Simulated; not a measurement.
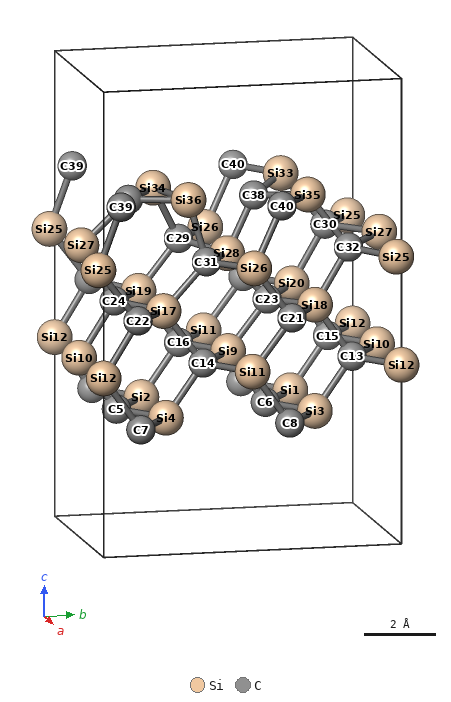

Fig. 1: The input geometry (ball-and-stick view of the cell of the calculation, with the vacuum cut short, seen slightly off an axis; atoms are numbered from 1 in the order of the input). An atom can appear more than once, as a periodic image.

Single-point calculation, with input and output: SiC (part 1 of 2)

The run: single-point calculation of SiC (slab, 40 atoms in the cell). Method and program: DFT PBE+D3(BJ), scalar-relativistic, plane waves, PAW, no spin polarisation.

The structure derives from an entry of the Crystallography Open Database. It belongs to a series of runs on one base structure; here: the slab at its places in the relaxed adsorbed structure. Figures and captions count atoms from 1; the log counts them from 0 in places.

The input
```yaml
crystal:
  lattice:
    - [6.1499993395, 0.0, 0.0]
    - [0.0, 8.6974124746, 0.0]
    - [0.0, 0.0, 26.3974993395]
  atoms:
    - { symbol: Si, position: [0.25, 0.75, 0.3030590094] }
    - { symbol: Si, position: [0.25, 0.25, 0.3030590094] }
    - { symbol: Si, position: [0.75, 0.75, 0.3030590094] }
    - { symbol: Si, position: [0.75, 0.25, 0.3030590094] }
    - { symbol: C, position: [0.5, 0.125, 0.3030590094] }
    - { symbol: C, position: [0.5, 0.625, 0.3030590094] }
    - { symbol: C, position: [0.0, 0.125, 0.3030590094] }
    - { symbol: C, position: [0.0, 0.625, 0.3030590094] }
    - { symbol: Si, position: [0.5, 0.5, 0.3613031565] }
    - { symbol: Si, position: [0.5, 0.0, 0.3613031565] }
    - { symbol: Si, position: [0.0, 0.5, 0.3613031565] }
    - { symbol: Si, position: [0.0, 0.0, 0.3613031565] }
    - { symbol: C, position: [0.75, 0.875, 0.3613031565] }
    - { symbol: C, position: [0.75, 0.375, 0.3613031565] }
    - { symbol: C, position: [0.25, 0.875, 0.3613031565] }
    - { symbol: C, position: [0.25, 0.375, 0.3613031565] }
    - { symbol: Si, position: [0.7486907273, 0.2423421054, 0.4203143829] }
    - { symbol: Si, position: [0.7502257122, 0.7507114407, 0.4197469869] }
    - { symbol: Si, position: [0.246954229, 0.2408262178, 0.419758239] }
    - { symbol: Si, position: [0.2529265286, 0.7539641075, 0.420472757] }
    - { symbol: C, position: [0.0038179834, 0.6316901354, 0.4186415669] }
    - { symbol: C, position: [-0.00206077, 0.1158631743, 0.4228223814] }
    - { symbol: C, position: [0.4992611753, 0.6312467759, 0.4163979464] }
    - { symbol: C, position: [0.498060437, 0.118061086, 0.421912321] }
    - { symbol: Si, position: [-0.0001159071, -0.017527076, 0.4804187751] }
    - { symbol: Si, position: [-0.002247426, 0.5061840001, 0.4745375125] }
    - { symbol: Si, position: [0.512693832, 0.0054743233, 0.4854359001] }
    - { symbol: Si, position: [0.4938999611, 0.49775017, 0.4685519072] }
    - { symbol: C, position: [0.2427355258, 0.3755959815, 0.4751648539] }
    - { symbol: C, position: [0.2568793971, 0.8648972281, 0.4841223427] }
    - { symbol: C, position: [0.752504305, 0.3858833751, 0.4725278858] }
    - { symbol: C, position: [0.7452961709, 0.8636868902, 0.4811893971] }
    - { symbol: Si, position: [0.241520716, 0.718765395, 0.5417238389] }
    - { symbol: Si, position: [0.3154610404, 0.2786511341, 0.5356169901] }
    - { symbol: Si, position: [0.7108236374, 0.7328365957, 0.5393140295] }
    - { symbol: Si, position: [0.7209117138, 0.3308786077, 0.5397412735] }
    - { symbol: C, position: [0.5482182487, 0.1573625892, 0.5351391159] }
    - { symbol: C, position: [0.4780702683, 0.5894781926, 0.5303078381] }
    - { symbol: C, position: [0.0127287298, 0.0568126454, 0.5492082097] }
    - { symbol: C, position: [-0.0374859363, 0.6046409492, 0.5402600133] }
basis:
  ecutwfc: 420
kpoints:
  mp_grid: { grid: [3, 2, 1] }
hamiltonian:
  xc: pbe
  dispersion: d3bj
scf:
  occupations: { method: gaussian, width: 0.05 }
output:
  forces: true
  eigenvalues: true
  write_density: true
  volumetric_format: npy
efield:
  axis: 3
  dipole_correction: true
  ramp_width: 0.04
```

Command:
```bash
dft run input.yaml --threads 4 --pin off --max-ram 10240MiB --backend cpu --events-out ev --progress --plain --runs-dir out
```

The program's output
```
Engine: dft, x86_64-unknown-linux-gnu
Pseudopotentials: kind: paw
Pseudopotential: Si, paw, valence charge 4, recommended cutoff 420 eV (normal), Si.paw
Pseudopotential: C, paw, valence charge 4, recommended cutoff 420 eV (normal), C.paw
Functional definition: PBE
  parameter kappa = 0.804
  parameter beta = 0.06672455060314922
  exchange = pbe_x(kappa = kappa, mu = beta*pi^2/3)
  correlation = pbe_c(beta = beta)
Crystal: 40 atoms, lattice volume = 1411.978 Å³
Basis set: ecut = 420 eV, 27649 PW (Γ), exchange–correlation on 90×120×360 points (8 copies of the dense FFT grid, shifted against one another)
Bands: 120, of which v1, the nominal top of the filled ones, is band 80 counted from 1 (79 counted from 0)
Symmetry: 1 space group operations
Space group: P1 (ITA 1), of the structure as read, at distance tolerance 1.1e-4 Å
k-points: 4 of 6 (time reversal used)
Non-local potential: Si, projectors of the file, l = 0: 2, l = 1: 2, l = 2: 2
Non-local potential: C, projectors of the file, l = 0: 2, l = 1: 2, l = 2: 1
PAW form: soft (Blöchl's): semilocal exchange-correlation on the pseudo side does not see the compensation charge
PAW one-centre angular grid: Si, 110 points (default); XC on 64 Gauss nodes
PAW one-centre angular grid: C, 110 points (default); XC on 64 Gauss nodes
Initial density: superposition of atomic densities (neutral atoms: chi_scale 0, normalization atom), corrected by the library's trained network
Initial wavefunctions: pseudopotential atomic-orbital guess
Functional: x = pbe(κ = 0.804, μ = 0.2195149727645171), c = pbe(β = 0.06672455060314922)
SCF iter   1: F=—  HF=-17721.766761 eV  |F-HF|=—  |Δ(HF+E_count)|=         —  Δρ=6.41e-3  dr2=1.45e0  ethr=1.77e-3  p=-0.055 e·Å  D=-7.01e-3 V/Å  ΔV_dip=0.18 eV  dr2_dipole=8.31e-2  V_vac-E_F(+/−)=5.13/4.94 eV  ⟨swp⟩=8.0  Hψ=2761  notcnv=0  defer=95
efield: sawtooth ramp at fractional position 0.9061 (placed from the atoms, in the widest stretch of the axis that holds none; the zero of the levels goes with the place), width 0.0400; the density the first Hamiltonian is built on has a dipole p = -0.055 e·Å; the dipole correction subtracts the counter field D = -7.01e-3 V/Å, which shifts the + side's vacuum level by +0.18 eV against the − side's; the planar-averaged density in the ramp window peaks in size at 1.3e-6 e/Å³
preconditioner: auto → LDOS  [metal: Δε(μ)=0.035 eV  Ē_g=10.280 eV  σ=0.050 eV  W_gap=0.38  n_scr=156 (ndim 8)  ℏωp=12.5 eV  f_vac=0.612  D(μ)=8.97/eV (n_scr^D=28)  β→1.0]
SCF iter   2: F=—  HF=-17721.646624 eV  |F-HF|=—  |Δ(HF+E_count)|=   1.20e-1  Δρ=3.16e-3  dr2=4.06e-1  ethr=9.08e-4  p=-0.059 e·Å  D=-7.58e-3 V/Å  ΔV_dip=0.20 eV  dr2_dipole=5.63e-2  V_vac-E_F(+/−)=5.18/4.98 eV  ⟨swp⟩=3.0  Hψ=822  notcnv=0  defer=124
SCF iter   3: F=—  HF=-17721.622443 eV  |F-HF|=—  |Δ(HF+E_count)|=   2.42e-2  Δρ=1.44e-3  dr2=8.73e-2  ethr=2.54e-4  p=-0.054 e·Å  D=-6.90e-3 V/Å  ΔV_dip=0.18 eV  dr2_dipole=5.36e-3  V_vac-E_F(+/−)=5.17/4.99 eV  ⟨swp⟩=3.0  Hψ=669  notcnv=0  defer=124
SCF iter   4: F=—  HF=-17721.618537 eV  |F-HF|=—  |Δ(HF+E_count)|=   3.91e-3  Δρ=5.18e-4  dr2=1.26e-2  ethr=5.46e-5  p=-0.048 e·Å  D=-6.11e-3 V/Å  ΔV_dip=0.16 eV  dr2_dipole=1.52e-3  V_vac-E_F(+/−)=5.18/5.02 eV  ⟨swp⟩=1.0  Hψ=356  notcnv=0  defer=124
SCF iter   5: F=—  HF=-17721.618192 eV  |F-HF|=—  |Δ(HF+E_count)|=   3.45e-4  Δρ=3.59e-4  dr2=8.02e-3  ethr=7.87e-6  p=-0.047 e·Å  D=-6.02e-3 V/Å  ΔV_dip=0.16 eV  dr2_dipole=1.67e-3  V_vac-E_F(+/−)=5.18/5.03 eV  ⟨swp⟩=2.0  Hψ=677  notcnv=0  defer=124
SCF iter   6: F=—  HF=-17721.617793 eV  |F-HF|=—  |Δ(HF+E_count)|=   3.99e-4  Δρ=2.28e-4  dr2=3.49e-3  ethr=5.02e-6  p=-0.047 e·Å  D=-6.08e-3 V/Å  ΔV_dip=0.16 eV  dr2_dipole=7.10e-4  V_vac-E_F(+/−)=5.19/5.03 eV  ⟨swp⟩=1.0  Hψ=356  notcnv=0  defer=124
SCF iter   7: F=—  HF=-17721.617635 eV  |F-HF|=—  |Δ(HF+E_count)|=   1.58e-4  Δρ=8.07e-5  dr2=3.34e-4  ethr=2.18e-6  p=-0.049 e·Å  D=-6.22e-3 V/Å  ΔV_dip=0.16 eV  dr2_dipole=2.79e-5  V_vac-E_F(+/−)=5.19/5.03 eV  ⟨swp⟩=2.0  Hψ=399  notcnv=0  defer=124
SCF iter   8: F=—  HF=-17721.617667 eV  |F-HF|=—  |Δ(HF+E_count)|=   3.20e-5  Δρ=5.47e-5  dr2=1.35e-4  ethr=2.09e-7  p=-0.049 e·Å  D=-6.27e-3 V/Å  ΔV_dip=0.17 eV  dr2_dipole=7.07e-6  V_vac-E_F(+/−)=5.19/5.03 eV  ⟨swp⟩=2.0  Hψ=580  notcnv=0  defer=124
SCF iter   9: F=—  HF=-17721.617668 eV  |F-HF|=—  |Δ(HF+E_count)|=   1.38e-6  Δρ=2.54e-5  dr2=2.55e-5  ethr=8.44e-8  p=-0.049 e·Å  D=-6.30e-3 V/Å  ΔV_dip=0.17 eV  dr2_dipole=1.42e-7  V_vac-E_F(+/−)=5.19/5.03 eV  ⟨swp⟩=2.0  Hψ=572  notcnv=0  defer=124
SCF iter  10: F=—  HF=-17721.617443 eV  |F-HF|=—  |Δ(HF+E_count)|=   2.25e-4  Δρ=1.72e-5  dr2=9.53e-6  ethr=1.59e-8  p=-0.049 e·Å  D=-6.31e-3 V/Å  ΔV_dip=0.17 eV  dr2_dipole=4.88e-8  V_vac-E_F(+/−)=5.19/5.03 eV  ⟨swp⟩=2.8  Hψ=747  notcnv=0  defer=124
SCF iter  11: F=—  HF=-17721.617444 eV  |F-HF|=—  |Δ(HF+E_count)|=   1.03e-6  Δρ=9.39e-6  dr2=2.97e-6  ethr=5.95e-9  p=-0.049 e·Å  D=-6.31e-3 V/Å  ΔV_dip=0.17 eV  dr2_dipole=7.94e-8  V_vac-E_F(+/−)=5.19/5.03 eV  ⟨swp⟩=1.2  Hψ=357  notcnv=0  defer=124
SCF iter  12: F=—  HF=-17721.617445 eV  |F-HF|=—  |Δ(HF+E_count)|=   5.02e-7  Δρ=3.93e-6  dr2=5.03e-7  ethr=1.85e-9  p=-0.049 e·Å  D=-6.31e-3 V/Å  ΔV_dip=0.17 eV  dr2_dipole=1.08e-8  V_vac-E_F(+/−)=5.19/5.03 eV  ⟨swp⟩=2.5  Hψ=590  notcnv=0  defer=124
SCF iter  13: F=—  HF=-17721.617445 eV  |F-HF|=—  |Δ(HF+E_count)|=   1.67e-7  Δρ=1.85e-6  dr2=1.12e-7  ethr=3.14e-10  p=-0.049 e·Å  D=-6.31e-3 V/Å  ΔV_dip=0.17 eV  dr2_dipole=1.07e-10  V_vac-E_F(+/−)=5.19/5.03 eV  ⟨swp⟩=2.2  Hψ=674  notcnv=0  defer=124
SCF iter  14: F=-17721.617445 eV  HF=-17721.617445 eV  |F-HF|=6.37e-8  |Δ(HF+E_count)|=   4.03e-8  Δρ=8.80e-7  dr2=2.76e-8  ethr=6.25e-11  p=-0.049 e·Å  D=-6.31e-3 V/Å  ΔV_dip=0.17 eV  dr2_dipole=3.40e-11  V_vac-E_F(+/−)=5.19/5.03 eV  ⟨swp⟩=32.8  Hψ=4303  notcnv=0
SCF 1 converged in 14 iterations: F = -17721.617445 eV  dr2 = 2.76e-8
  greatest PAW one-centre occupation: 0.725 electrons in one spin orbital (limit 2), on the C atom at site 38 (counted from 0), in its partial waves of l = 0
```

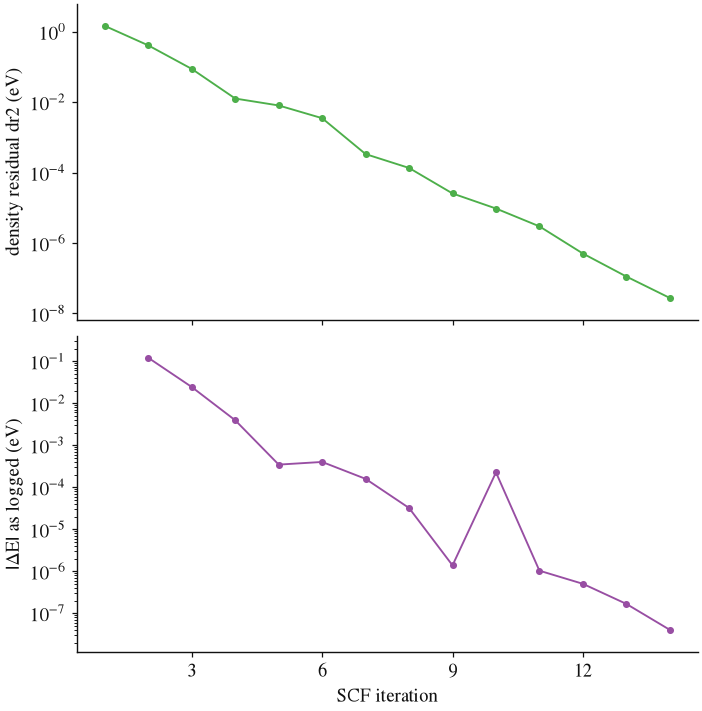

Fig. 2: Convergence of the self-consistent field: density residual dr2 and size of the energy change against the SCF iteration. The residual falls at every step.

```
SCF converged after 14 iterations
Free energy (F): -17721.617445 eV
Harris-Foulkes:  -17721.617445 eV  (|F-HF|=6.37e-8)
Internal energy: -17721.588543 eV  (E = F + TS)
E sigma→0 (E₀):  -17721.602994 eV
Entropy (-TS):   -0.028902 eV (-0.723 meV/atom)
Fermi energy:    -0.575877 eV
Dipole field:    D = -0.006306 V/Å  (p = -0.049205 e·Å, saw-weighted, corrected)
Work function:   Φ+ = 5.1936 eV   Φ− = 5.0271 eV
Levels:          The Fermi level and band energies are counted from a zero that moves with the ramp; work functions are not
--- Per-component energies (eV) ---
  E_band       = -1095.713574
  E_kinetic    = 2626.584372
  E_local      = -96970.727162  (includes V_loc(G=0)·N_el)
  E_nonlocal   = 1039.622502
  E_hartree    = 47261.052442
  E_xc         = -2074.481653
  E_vxc        = -2138.972055  (∫ρ·V_xc dr)
  E_paw        = -12232.830426  (= ΣΔE_a)
  E_vpaw       = -174.154557  (= ΣTr[D̂ρ^β])
  E_aug_tail   = 0.000252  (compensation charges beyond the density's cutoff)
  E_efield     = 0.000155  (sawtooth field / dipole correction)
  E_vefield    = -0.157571  (∫n·V_field dr)
  E_ewald      = 42638.363615
  E_disp       = -9.172642  (pairwise vdW)
  E_smearing   = -0.028902  (= −TS)
  E_closure    = 0.000000  (closes the sum)
  Σ components = -17721.617445   (vs F -17721.617445, Δ=0.00e0)
```

Timing: the PBE+D3(BJ) single point behind this (40 atoms in its input) took 23 s on 4 threads of Intel Xeon Platinum 8375C (Ice Lake), with a peak memory of 2.8 GiB. The host was shared, so the time is rough. The program was a development build.
